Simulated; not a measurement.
Al2FeO4: field-gradient calculation (part 1 of 2)

Al2FeO4 (Fd-3m, 14 atoms in the cell), computed with DFT, PBE, plane waves, PAW, spin-polarised.

Figures and captions count atoms from 1; the log counts them from 0 in places.

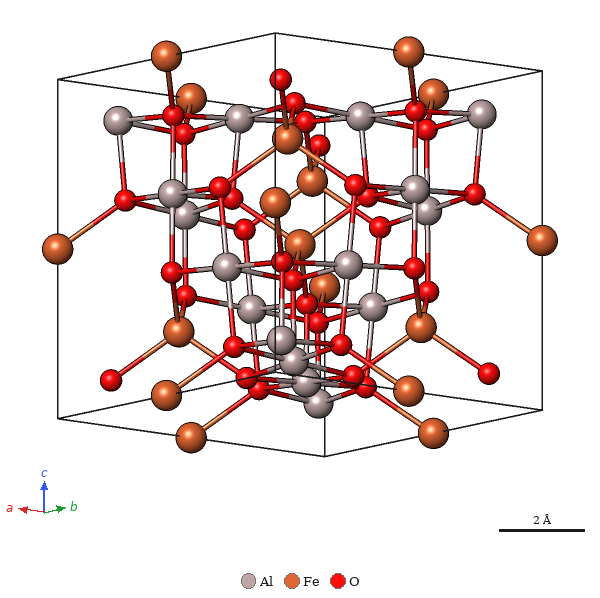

The input geometry (ball-and-stick view of the cell 4 times as large as that of the calculation, set on its symmetry axes, seen at an oblique angle).

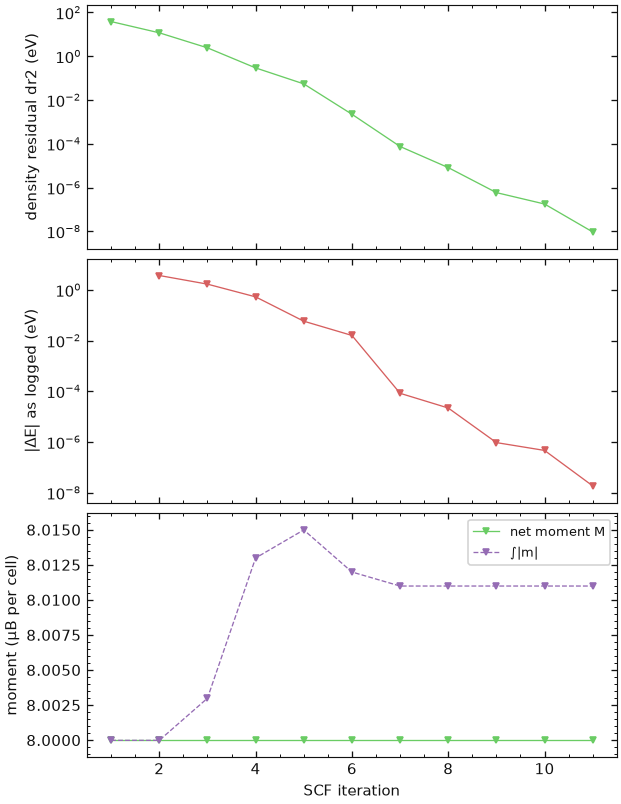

Convergence of the self-consistent field: density residual dr2, size of the energy change and magnetic moment against the SCF iteration. The residual falls at every step. The net moment stays at 8.0 μB per cell.

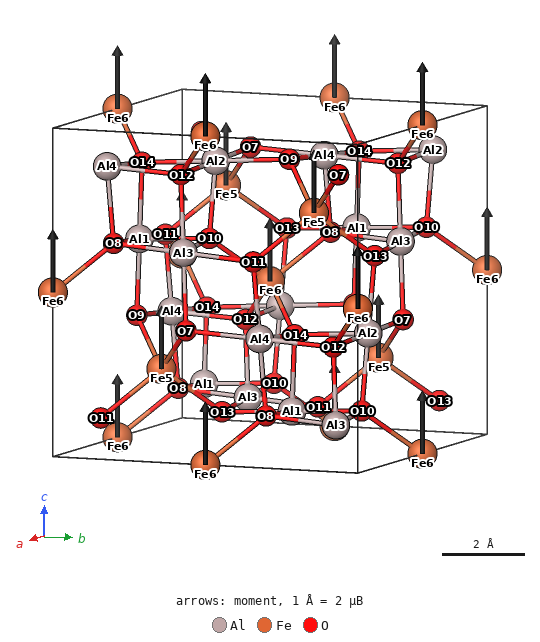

Magnetic moments of the sites as black arrows (ball-and-stick view of the cell 4 times as large as that of the calculation, set on its symmetry axes, seen slightly off an axis; atoms are numbered from 1 in the order of the input); small moments hardly show. The run is collinear, so the axis drawn is arbitrary. Site moments: Fe5, Fe6 (3.16 μB); all 8 O atoms (0.07 μB). They are counted near the atoms and needn't add up to the moment of the cell.

The input and output of the run follow.

## The input
```yaml
crystal:
  lattice:
    - [0.0, 4.0779, 4.0779]
    - [4.0779, 0.0, 4.0779]
    - [4.0779, 4.0779, 0.0]
  atoms:
    - { symbol: Al, position: [0.125, 0.125, 0.125] }
    - { symbol: Al, position: [0.625, 0.125, 0.125] }
    - { symbol: Al, position: [0.125, 0.125, 0.625] }
    - { symbol: Al, position: [0.125, 0.625, 0.125] }
    - { symbol: Fe, position: [0.75, 0.75, 0.75], spin: 4.0 }
    - { symbol: Fe, position: [0.5, 0.5, 0.5], spin: 4.0 }
    - { symbol: O, position: [0.8898061557, 0.8898061557, 0.8898061557] }
    - { symbol: O, position: [0.919418467, 0.3601938443, 0.3601938443] }
    - { symbol: O, position: [0.8898061557, 0.8898061557, 0.330581533] }
    - { symbol: O, position: [0.3601938443, 0.919418467, 0.3601938443] }
    - { symbol: O, position: [0.330581533, 0.8898061557, 0.8898061557] }
    - { symbol: O, position: [0.3601938443, 0.3601938443, 0.3601938443] }
    - { symbol: O, position: [0.8898061557, 0.330581533, 0.8898061557] }
    - { symbol: O, position: [0.3601938443, 0.3601938443, 0.919418467] }
magnetization:
  spin_polarized: true
kpoints:
  mp_grid: { grid: [6, 6, 6] }
scf:
  occupations: { method: fermi_dirac, width: 0.05 }
hamiltonian:
  xc: pbe
  pseudopotentials: { kind: paw }
output:
  forces: true
  stress: true
  populations: true
  efg:
    quadrupole_moments_barn: { Al: 0.1466, Fe: 0.16, O: -0.02558 }
    contact_densities: true
basis:
  ecutrho_ratio: 12
```

Run as:
```bash
dft run input.yaml --threads 1 --pin off --max-ram 2560MiB --backend cpu --events-out ev --progress --plain --runs-dir out
```

## Output
```
Engine: dft, x86_64-unknown-linux-gnu
Pseudopotentials: kind: paw
Pseudopotential: Al, paw, valence charge 3, recommended cutoff 420 eV (normal), Al.paw
Pseudopotential: Fe, paw, valence charge 16, recommended cutoff 420 eV (normal), Fe.paw
Pseudopotential: O, paw, valence charge 6, recommended cutoff 420 eV (normal), O.paw
Functional definition: PBE
  parameter kappa = 0.804
  parameter beta = 0.06672455060314922
  exchange = pbe_x(kappa = kappa, mu = beta*pi^2/3)
  correlation = pbe_c(beta = beta)
Crystal: 14 atoms, lattice volume = 135.625 Å³
Basis set: ecut = 420 eV, 2685 PW (Γ), exchange–correlation on 144×144×144 points (8 copies of the dense FFT grid, shifted against one another)
Bands: 64, of which v1, the nominal top of the filled ones, is band 46 counted from 1 (45 counted from 0)
Symmetry: 48 space group operations
Space group: Fd-3m (ITA 227), of the structure as read, at distance tolerance 5.1e-5 Å
Magnetic group: BNS 227.128 (UNI 1630), of the structure as read, at distance tolerance 5.1e-5 Å
k-points: 16 of 216
Non-local potential: Al, projectors of the file, l = 0: 2, l = 1: 2, l = 2: 1
Non-local potential: Fe, projectors of the file, l = 0: 3, l = 1: 2, l = 2: 3, l = 3: 1
Non-local potential: O, projectors of the file, l = 0: 2, l = 1: 2, l = 2: 1
PAW form: soft (Blöchl's): semilocal exchange-correlation on the pseudo side does not see the compensation charge
PAW one-centre angular grid: Al, 110 points (default); XC on 64 Gauss nodes
PAW one-centre angular grid: Fe, 590 points (default); XC on 64 Gauss nodes
PAW one-centre angular grid: O, 110 points (default); XC on 64 Gauss nodes
Initial density: superposition of atomic densities (chi_scale 0.1, normalization cell, long waves kept (reshape's long-wave potential 0.20 eV rms))
Starting moments: Σ|m| = 8 μB on 2 of 14 sites
Initial wavefunctions: pseudopotential atomic-orbital guess
Functional: x = pbe(κ = 0.804, μ = 0.2195149727645171), c = pbe(β = 0.06672455060314922)
SCF iter   1: F=—  HF=-15669.707580 eV  |F-HF|=—  |Δ(HF+E_count)|=         —  Δρ=9.21e-2 (↑8.17e-2 ↓9.21e-2)  dr2=3.82e1  dr2_m=5.40e-1  M=8.000 μB ∫|m|=8.000 μB  β_m=0.30  ethr=3.10e-3  ⟨swp⟩=6.5  Hψ=8232  notcnv=0  defer=27
Mixer restart at iter 1: flushing history
preconditioner: auto → Kerker (q_TF=auto, 2.557 Å⁻¹)  [metal: Δε(μ)=0.029 eV  Ē_g=14.378 eV  σ=0.050 eV  W_gap=0.14  n_scr=50 (ndim 8)  ℏωp=27.8 eV  f_vac=0.000  D(μ)=13.13/eV (n_scr^D=168)]
spin=Collinear: Kerker preconditioning applied to the charge; magnetization (m = ρ↑ − ρ↓) channel mixes plain (no charge-response kernel on spin).
SCF iter   2: F=—  HF=-15666.031225 eV  |F-HF|=—  |Δ(HF+E_count)|=    3.68e0  Δρ=4.44e-2 (↑3.93e-2 ↓4.44e-2)  dr2=1.17e1  dr2_m=1.50e-1  M=8.000 μB ∫|m|=8.000 μB  β_m=0.42  ethr=3.10e-3  ⟨swp⟩=3.0  Hψ=4443  notcnv=0  defer=251
SCF iter   3: F=—  HF=-15664.347906 eV  |F-HF|=—  |Δ(HF+E_count)|=    1.68e0  Δρ=2.04e-2 (↑1.61e-2 ↓2.04e-2)  dr2=2.41e0  dr2_m=3.89e-2  M=8.000 μB ∫|m|=8.003 μB  β_m=0.57  ethr=3.10e-3  ⟨swp⟩=3.3  Hψ=3980  notcnv=0  defer=257
SCF iter   4: F=—  HF=-15663.818553 eV  |F-HF|=—  |Δ(HF+E_count)|=   5.29e-1  Δρ=8.50e-3 (↑8.50e-3 ↓8.18e-3)  dr2=2.92e-1  dr2_m=2.22e-3  M=8.000 μB ∫|m|=8.013 μB  β_m=0.68  ethr=2.62e-3  ⟨swp⟩=2.4  Hψ=2884  notcnv=0  defer=304
SCF iter   5: F=—  HF=-15663.876576 eV  |F-HF|=—  |Δ(HF+E_count)|=   5.80e-2  Δρ=5.33e-3 (↑3.38e-3 ↓5.33e-3)  dr2=5.44e-2  dr2_m=4.19e-3  M=8.000 μB ∫|m|=8.015 μB  β_m=0.84  ethr=3.17e-4  ⟨swp⟩=2.8  Hψ=3747  notcnv=0  defer=312
SCF iter   6: F=—  HF=-15663.892499 eV  |F-HF|=—  |Δ(HF+E_count)|=   1.59e-2  Δρ=1.24e-3 (↑1.24e-3 ↓8.60e-4)  dr2=2.23e-3  dr2_m=7.96e-4  M=8.000 μB ∫|m|=8.012 μB  β_m=0.92  ethr=5.91e-5  ⟨swp⟩=2.0  Hψ=3784  notcnv=0  defer=312
SCF iter   7: F=—  HF=-15663.892582 eV  |F-HF|=—  |Δ(HF+E_count)|=   8.29e-5  Δρ=1.61e-4 (↑1.61e-4 ↓1.17e-4)  dr2=7.50e-5  dr2_m=4.76e-6  M=8.000 μB ∫|m|=8.011 μB  β_m=0.96  ethr=2.42e-6  ⟨swp⟩=2.0  Hψ=3398  notcnv=0  defer=312
SCF iter   8: F=—  HF=-15663.892604 eV  |F-HF|=—  |Δ(HF+E_count)|=   2.18e-5  Δρ=5.12e-5 (↑5.12e-5 ↓3.15e-5)  dr2=8.16e-6  dr2_m=7.17e-7  M=8.000 μB ∫|m|=8.011 μB  β_m=0.98  ethr=8.15e-8  ⟨swp⟩=2.0  Hψ=3482  notcnv=0  defer=312
SCF iter   9: F=—  HF=-15663.892605 eV  |F-HF|=—  |Δ(HF+E_count)|=   9.41e-7  Δρ=1.40e-5 (↑1.40e-5 ↓1.09e-5)  dr2=5.87e-7  dr2_m=8.55e-8  M=8.000 μB ∫|m|=8.011 μB  β_m=0.99  ethr=8.87e-9  ⟨swp⟩=2.0  Hψ=3129  notcnv=0  defer=312
SCF iter  10: F=—  HF=-15663.892605 eV  |F-HF|=—  |Δ(HF+E_count)|=   4.62e-7  Δρ=7.66e-6 (↑3.72e-6 ↓7.66e-6)  dr2=1.77e-7  dr2_m=9.19e-9  M=8.000 μB ∫|m|=8.011 μB  β_m=1.00  ethr=6.38e-10  ⟨swp⟩=2.0  Hψ=2992  notcnv=0  defer=312
SCF iter  11: F=-15663.892605 eV  HF=-15663.892605 eV  |F-HF|=6.01e-9  |Δ(HF+E_count)|=   1.84e-8  Δρ=9.49e-7 (↑9.49e-7 ↓8.73e-7)  dr2=9.35e-9  dr2_m=2.19e-11  M=8.000 μB ∫|m|=8.011 μB  ethr=1.09e-10  ⟨swp⟩=12.1  Hψ=9596  notcnv=0
SCF 1 converged in 11 iterations: F = -15663.892605 eV  dr2 = 9.35e-9
  greatest PAW one-centre occupation: 1.005 electrons in one spin orbital (limit 2), on the Fe atom at site 5 (counted from 0), in its partial waves of l = 1
WARN: an SCF from antiferromagnetic starting moments (0.00, 0.00, 0.00, 0.00, -4.00, 4.00, 0.00, 0.00, 0.00, 0.00, 0.00, 0.00, 0.00, 0.00 Bohr magnetons, atom by atom) was not made, by what the run has read of turns of its moments that order reads lower: the deck asks for what bars it, or types moments that do (magnetization.spin_polarized, in the input reference, names some of the keys), or the run goes by scf.lower_state_search: light, the default, which as a rule tries one only behind a close that has lost an order of both signs, or on which an open d or half-filled 4f shell of a PAW file has lost a moment that was set nearer to Hund's than to what is left; or, under a Hubbard U, one that names an f shell that the input leaves bare beside given moments, or a larger moment for a shell of low spin that is given one. standard, with a start from the atoms, tries one behind each close (in a relaxation, ahead of its steps or at their end). To set out from that order, type those moments (crystal.atoms[].spin; where shells were raised to Hund's moment, beside crystal.symmetry.detect: false) under scf.lower_state_search: light. The bands of the close that named these starting moments, or of the one ahead of a search that led to it (under cold or Methfessel-Paxton smearing those of the Gaussian ahead of it) read a cost of -70.93 meV for the turn to them, carried on from a small turn (-70.93 by the pairs of d shells alone)
SCF converged after 11 iterations
Magnetization: 8.0000 μB (50.0000 up, 42.0000 down)
Absolute magnetization: 8.0108 μB (∫|ρ↑−ρ↓|, with the PAW one-centre terms)
Spin contamination: 0.0163 ħ² per cell (⟨S²⟩ above its minimum at these occupations)
Per-site moments (μB) at R_I (Å): [(0.004989849257702894, 0.7943846234811162), (0.004989849257703114, 0.7943846234811162), (0.0049898492577031585, 0.7943846234811162), (0.004989849257703012, 0.7943846234811162), (3.1565516063970414, 0.8146619668118006), (3.1565516063970405, 0.8146619668118007), (0.06786638579104128, 0.7943846234811163), (0.06786638579104141, 0.7943846234811162), (0.06786638579104136, 0.7943846234811163), (0.06786638579104148, 0.7943846234811162), (0.06786638579104116, 0.7943846234811163), (0.06786638579104132, 0.7943846234811162), (0.06786638579104126, 0.7943846234811163), (0.06786638579104105, 0.7943846234811162)]
Free energy (F): -15663.892605 eV
Harris-Foulkes:  -15663.892605 eV  (|F-HF|=6.01e-9)
Internal energy: -15663.783881 eV  (E = F + TS)
E sigma→0 (E₀):  -15663.838243 eV
Entropy (-TS):   -0.108724 eV (-7.766 meV/atom)
Fermi energy:    11.312796 eV
```

Run time: the run behind this (14 atoms in its input) took 18 s (wall time) on one thread of Intel Xeon 6975P-C (Granite Rapids). The host was shared with other jobs. The program was a development build.
